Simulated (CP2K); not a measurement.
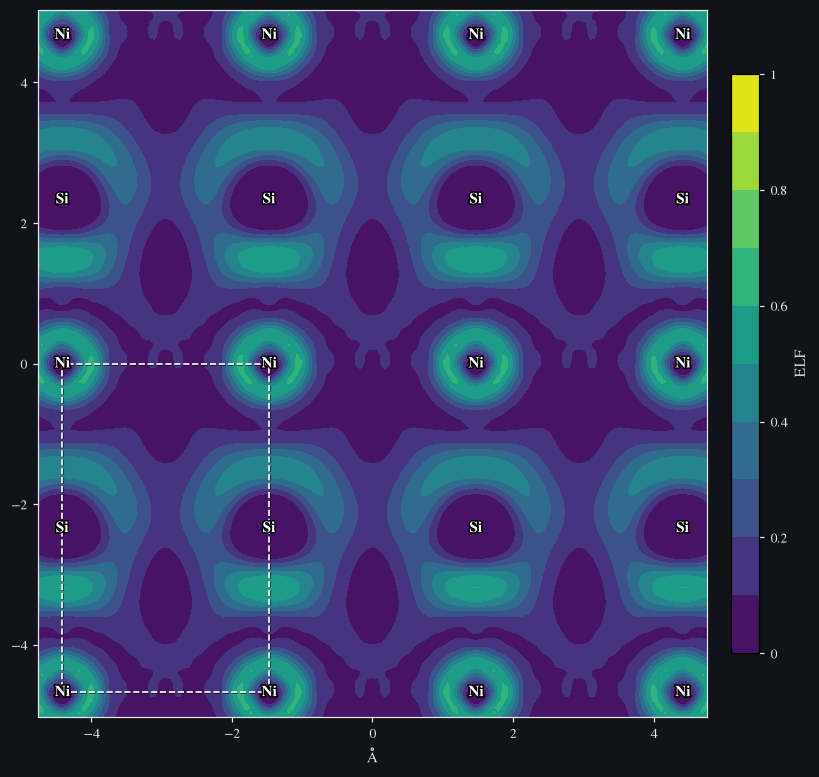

Figure 1: SiNi. ELF of the up spins on the (010) plane of the conventional cell.

Space group Pmmn; a structure from a database of computed crystals, not necessarily the ambient phase; computed pressure about 5 GPa in this cell; spin-polarised, but the moments vanished.

These are results of CP2K 2026.2, Kohn-Sham DFT of a periodic cell, rev-vdW-DF2, GTH-PBE with UZH-TZVP basis (short-range sets on d metals), not measurements.

```
Ni Si
1.0
     2.94277    0.00000    0.00000
     0.00000    3.28033    0.00000
     0.00000    0.00000    4.67745
Ni Si
2 2
Direct
  0.50000 0.50000 0.34250
  0.00000 0.00000 0.65750
  0.50000 0.50000 0.84314
  0.00000 0.00000 0.15686
```

Q: What does the map show?

A: The section cuts through Ni and Si sites. Si–Ni (2.34 Å): the ELF is about 0.25 at the midpoint. The features right at Ni lie inside the core regions, where the map follows smoothed inner orbitals and isn't to be read closely.

Timing: the rev-vdW-DF2 single point behind this (4 atoms in its input) needed 2.9 min of wall time on 2 MPI ranks of Arm Neoverse N1. The command was `OMP_NUM_THREADS=1 mpirun -n 2 cp2k.psmp -i sini_scf.inp -o sini_scf.out`. The host was shared with other jobs.
